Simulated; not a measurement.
## Run report: AlCu3, phonon calculation

AlCu3 (Fm-3m, 4 atoms in the cell), computed with DFT PBE, scalar-relativistic, plane waves, PAW, no spin polarisation.

The structure derives from a Materials Project entry. It belongs to a series of runs on one base structure; here: response run with phthr1e-12. Figures and captions count atoms from 1; the log counts them from 0 in places.

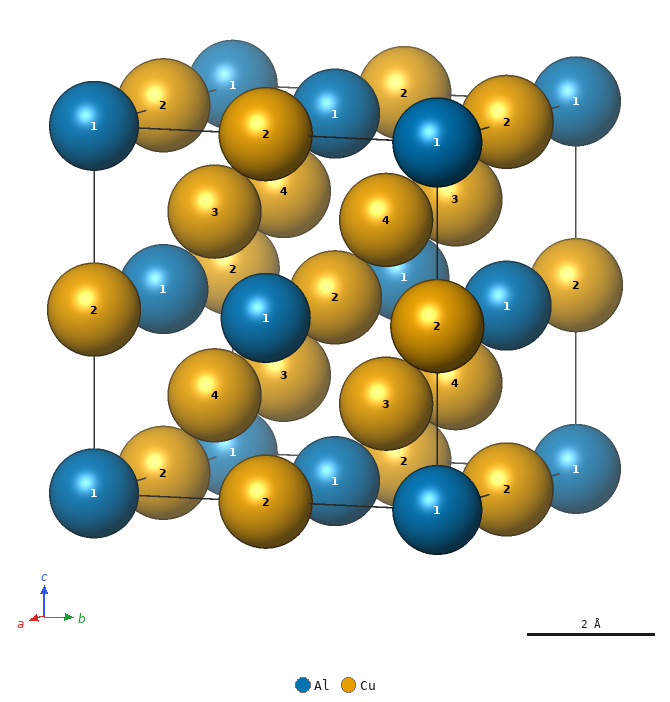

*The structure (spheres-only view of the cell 4 times as large as that of the calculation, set on its symmetry axes, seen slightly off an axis; atoms are numbered from 1 in the order of the input).*

### Input file
```yaml
crystal:
  lattice:
    - [0.0, 2.9278066219, 2.9278066219]
    - [2.9278066219, 0.0, 2.9278066219]
    - [2.9278066219, 2.9278066219, 0.0]
  atoms:
    - { symbol: Al, position: [0.0, 0.0, 0.0] }
    - { symbol: Cu, position: [0.5, 0.5, 0.5] }
    - { symbol: Cu, position: [0.25, 0.25, 0.25] }
    - { symbol: Cu, position: [0.75, 0.75, 0.75] }
basis:
  ecutwfc: 420
kpoints:
  mp_grid: { grid: [12, 12, 12] }
hamiltonian:
  xc: pbe
scf:
  occupations: { method: fermi_dirac, width: 0.15 }
  convergence: { dr2_threshold: 1.0e-12 }
output:
  eigenvalues: true
phonons:
  method: dfpt
```

Hardware: 1 thread of Arm Neoverse V2, 24 GiB of memory available, shared host.

Command:
```bash
dft run input.yaml --threads 1 --pin off --max-ram 3072MiB --backend cpu --events-out ev --progress --plain --runs-dir out
```

### The program's output
```
zone centre: on kpoints.mp_grid the ground state, and the responses unless they are solved on pairs of k-points, stand on 163 of the mesh's 1728 k-points, reduced under 8 symmetry operations, with k and −k counted as one. Each operation leaves every solved displacement unchanged or reverses it
Engine: dft, aarch64-unknown-linux-gnu
Pseudopotentials: kind: paw
Pseudopotential: Al, paw, valence charge 3, recommended cutoff 420 eV (normal), Al.paw
Pseudopotential: Cu, paw, valence charge 19, recommended cutoff 420 eV (normal), Cu.paw
Functional definition: PBE
  parameter kappa = 0.804
  parameter beta = 0.06672455060314922
  exchange = pbe_x(kappa = kappa, mu = beta*pi^2/3)
  correlation = pbe_c(beta = beta)
Crystal: 4 atoms, lattice volume = 50.195 Å³
Basis set: ecut = 420 eV, 941 PW (Γ), exchange–correlation on 60×60×60 points (8 copies of the dense FFT grid, shifted against one another)
Bands: 36, of which v1, the nominal top of the filled ones, is band 30 counted from 1 (29 counted from 0)
Symmetry: 48 space group operations
k-points: 163 of 1728 (irreducible under 8 space group operations, time reversal used)
Non-local potential: Al, projectors of the file, l = 0: 2, l = 1: 2, l = 2: 1
Non-local potential: Cu, projectors of the file, l = 0: 3, l = 1: 2, l = 2: 3, l = 3: 1
PAW form: soft (Blöchl's): semilocal exchange-correlation on the pseudo side does not see the compensation charge
PAW one-centre angular grid: Al, 110 points (default); XC on 64 Gauss nodes
PAW one-centre angular grid: Cu, 590 points (default); XC on 64 Gauss nodes
Initial density: superposition of atomic densities (neutral atoms: chi_scale 0, normalization atom), corrected by the library's trained network
Initial wavefunctions: pseudopotential atomic-orbital guess
Functional: x = pbe(κ = 0.804, μ = 0.2195149727645171), c = pbe(β = 0.06672455060314922)
SCF iter   1: F=—  HF=-20413.742470 eV  |F-HF|=—  |Δ(HF+E_count)|=         —  Δρ=3.50e-3  dr2=4.88e-3  ethr=1.77e-3  ⟨swp⟩=5.1  Hψ=20107  notcnv=0  defer=1
preconditioner: auto → Kerker (q_TF=auto, 2.811 Å⁻¹)  [metal: Δε(μ)=0.084 eV  Ē_g=8.637 eV  σ=0.150 eV  W_gap=0.14  n_scr=14 (ndim 8)  ℏωp=31.4 eV  f_vac=0.000  D(μ)=1.06/eV (n_scr^D=8)]
SCF iter   2: F=—  HF=-20413.741989 eV  |F-HF|=—  |Δ(HF+E_count)|=   4.81e-4  Δρ=7.89e-4  dr2=3.75e-4  ethr=8.14e-6  ⟨swp⟩=2.0  Hψ=9880  notcnv=0  defer=1
SCF iter   3: F=—  HF=-20413.741952 eV  |F-HF|=—  |Δ(HF+E_count)|=   3.67e-5  Δρ=6.10e-4  dr2=2.45e-4  ethr=6.25e-7  ⟨swp⟩=2.7  Hψ=9873  notcnv=0  defer=1
SCF iter   4: F=—  HF=-20413.741925 eV  |F-HF|=—  |Δ(HF+E_count)|=   2.75e-5  Δρ=1.47e-4  dr2=8.75e-6  ethr=4.08e-7  ⟨swp⟩=2.1  Hψ=7152  notcnv=0  defer=1
SCF iter   5: F=—  HF=-20413.741933 eV  |F-HF|=—  |Δ(HF+E_count)|=   8.24e-6  Δρ=2.77e-5  dr2=3.74e-7  ethr=1.46e-8  ⟨swp⟩=2.0  Hψ=10436  notcnv=0  defer=1
SCF iter   6: F=—  HF=-20413.741935 eV  |F-HF|=—  |Δ(HF+E_count)|=   1.94e-6  Δρ=3.00e-5  dr2=3.42e-7  ethr=6.24e-10  ⟨swp⟩=2.0  Hψ=8916  notcnv=0  defer=1
SCF iter   7: F=—  HF=-20413.741935 eV  |F-HF|=—  |Δ(HF+E_count)|=   3.80e-8  Δρ=1.30e-5  dr2=5.12e-8  ethr=5.70e-10  ⟨swp⟩=2.0  Hψ=8578  notcnv=0  defer=1
SCF iter   8: F=—  HF=-20413.741935 eV  |F-HF|=—  |Δ(HF+E_count)|=   2.26e-8  Δρ=2.26e-6  dr2=2.99e-9  ethr=8.53e-11  ⟨swp⟩=2.0  Hψ=8665  notcnv=0  defer=1
SCF iter   9: F=—  HF=-20413.741935 eV  |F-HF|=—  |Δ(HF+E_count)|=  4.95e-10  Δρ=1.02e-6  dr2=4.35e-10  ethr=4.98e-12  ⟨swp⟩=2.1  Hψ=8923  notcnv=0  defer=1
SCF iter  10: F=—  HF=-20413.741935 eV  |F-HF|=—  |Δ(HF+E_count)|=  1.16e-10  Δρ=1.78e-7  dr2=1.97e-11  ethr=1.00e-12  ⟨swp⟩=2.0  Hψ=6084  notcnv=0  defer=1
SCF iter  11: F=—  HF=-20413.741935 eV  |F-HF|=—  |Δ(HF+E_count)|=  3.64e-12  Δρ=5.71e-8  dr2=1.43e-12  ethr=1.00e-12  ⟨swp⟩=1.0  Hψ=5866  notcnv=0  defer=1
SCF iter  12: F=-20413.741935 eV  HF=-20413.741935 eV  |F-HF|=3.64e-12  |Δ(HF+E_count)|=  3.64e-12  Δρ=6.02e-8  dr2=9.33e-13  ethr=1.00e-12  ⟨swp⟩=4.2  Hψ=20997  notcnv=0
SCF 1 converged in 12 iterations: F = -20413.741935 eV  dr2 = 9.33e-13
  greatest PAW one-centre occupation: 1.000 electrons in one spin orbital (limit 2), on the Cu atom at site 1 (counted from 0), in its partial waves of l = 0
```

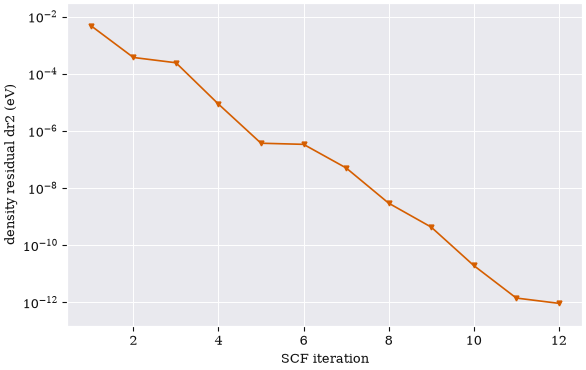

*Convergence of the self-consistent field: density residual dr2 against the SCF iteration.*

The residual falls at every step.

```
DFPT response loops at Γ: preconditioner auto → Kerker (q_TF=auto, 2.811 Å⁻¹) (partly filled bands, converged f_vac=0.000); β = 1.00, the filter's whole step (`scf.mixing.beta` (0.50) is not read by the response loops under this deck's `scf.mixing.preconditioner`; to damp them name `kerker` or `kerker_dos`, under which they read `scf.mixing.beta`, and type it under 1.00, their step now; both keys bind the ground state too); Broyden in place of MSR1
SCF converged after 12 iterations
Free energy (F): -20413.741935 eV
Harris-Foulkes:  -20413.741935 eV  (|F-HF|=3.64e-12)
Internal energy: -20413.662020 eV  (E = F + TS)
E sigma→0 (E₀):  -20413.701978 eV
Entropy (-TS):   -0.079915 eV (-19.979 meV/atom)
Fermi energy:    14.686202 eV
--- Per-component energies (eV) ---
  E_band       = -1192.332135
  E_kinetic    = 923.339268
  E_local      = -14091.617327  (includes V_loc(G=0)·N_el)
  E_nonlocal   = 1177.026646
  E_hartree    = 6266.017812
  E_xc         = -309.442873
  E_vxc        = -377.082519  (∫ρ·V_xc dr)
  E_paw        = -5454.203140  (= ΣΔE_a)
  E_vpaw       = -1356.034581  (= ΣTr[D̂ρ^β])
  E_aug_tail   = 0.000858  (compensation charges beyond the density's cutoff)
  E_ewald      = -8924.783265
  E_smearing   = -0.079915  (= −TS)
  E_closure    = -0.000000  (closes the sum)
  Σ components = -20413.741935   (vs F -20413.741935, Δ=0.00e0)
--- Band table (eV; the first three rows and the last of 163) ---
  k-point 0: bands = ["-98.4497", "-98.4478", "-98.1382", "-55.8208", "-55.8208", "-55.8208", "-55.8137", "-55.8137", "-55.8137", "-55.5068", "-55.5068", "-55.5068", "4.3113", "10.1578", "10.1578", "10.2234", "10.2234", "10.2234", "11.0271", "11.0271", "11.0271", "11.9833", "11.9833", "11.9833", "12.1432", "12.1432", "12.2639", "12.2639", "18.3417", "18.3417", "18.3417", "18.6508", "18.6508", "18.6508", "19.4179", "20.8498"]
  k-point 1: bands = ["-98.4496", "-98.4478", "-98.1382", "-55.8209", "-55.8207", "-55.8207", "-55.8138", "-55.8138", "-55.8136", "-55.5069", "-55.5068", "-55.5068", "4.4050", "10.1254", "10.1254", "10.1835", "10.2958", "10.2958", "11.0193", "11.0193", "11.0311", "11.9116", "11.9267", "11.9267", "12.1767", "12.1767", "12.2571", "12.2571", "16.9468", "17.9171", "17.9171", "18.8345", "19.1293", "19.1293", "20.0989", "21.0314"]
  k-point 2: bands = ["-98.4495", "-98.4480", "-98.1382", "-55.8210", "-55.8205", "-55.8205", "-55.8142", "-55.8142", "-55.8134", "-55.5070", "-55.5067", "-55.5067", "4.6841", "10.0642", "10.1136", "10.1136", "10.4197", "10.4197", "10.9991", "10.9991", "10.9997", "11.7349", "11.8111", "11.8111", "12.2107", "12.2107", "12.2532", "12.2532", "15.4108", "17.4986", "17.4986", "18.6021", "19.3672", "19.3672", "20.4667", "20.9144"]
  k-point 162: bands = ["-98.4487", "-98.4487", "-98.1384", "-55.8252", "-55.8221", "-55.8180", "-55.8180", "-55.8107", "-55.8107", "-55.5072", "-55.5072", "-55.5056", "8.2472", "9.1228", "9.1228", "9.6263", "10.8613", "10.9035", "10.9377", "10.9377", "11.1723", "11.1723", "11.5662", "11.7122", "12.1988", "12.1988", "12.3539", "12.3753", "12.5234", "12.7227", "12.7227", "20.0671", "20.0671", "20.1058", "20.1657", "25.5742"]
--- Phonons (Γ-DFPT): 3 representative perturbations + reference, on 163 of 1728 k-points (Σ response iterations 20) ---
  k mesh reduced under 8 symmetry operations, with k and −k counted as one. Each operation leaves every solved displacement unchanged or reverses it
  ASR residual: 1.146e-4 → 0.000e0 eV/Å²; symmetrization residual: 3.798e-7 eV/Å²
  ASR residual per site (eV/Å²): 2.00e-6 9.86e-5 1.15e-4 1.15e-4
  Γ frequencies (cm⁻¹): 0.00 0.00 0.00 152.37 152.37 152.37 181.35 181.35 181.35 279.37 279.37 279.37
  non-analytic LO–TO correction: not included (Born effective charges unavailable; polar crystals: no LO–TO splitting at Γ)
```

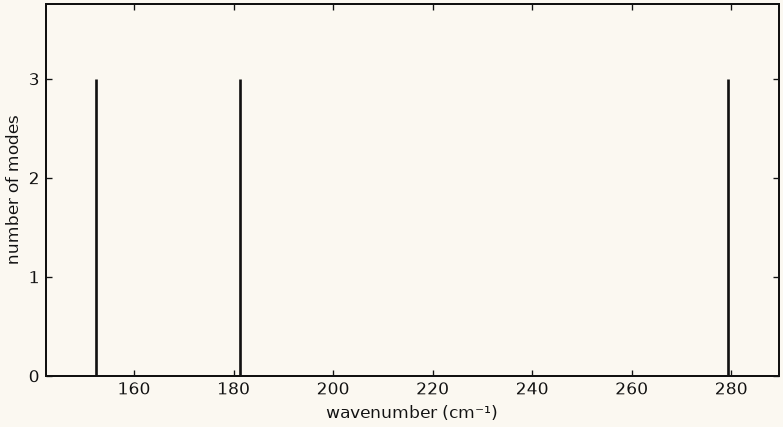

*Optical phonons at the zone centre (no LO–TO term); neighbouring modes closer than 3 cm⁻¹ are counted in one stick.*

9 modes from 152 to 279 cm⁻¹, none imaginary.

### Results in brief

```tsv
quantity	value
outcome	converged
space group (tolerance 0.01 Å)	Fm-3m (225)
electrons treated	60
free energy	−20413.7419 eV
Fermi energy	14.686 eV
gap on the k-point mesh	none (metallic)
wall time	2.6 min
peak memory	1.2 GiB
```

### Notes

Results for this metal are sensitive to the k-point mesh.
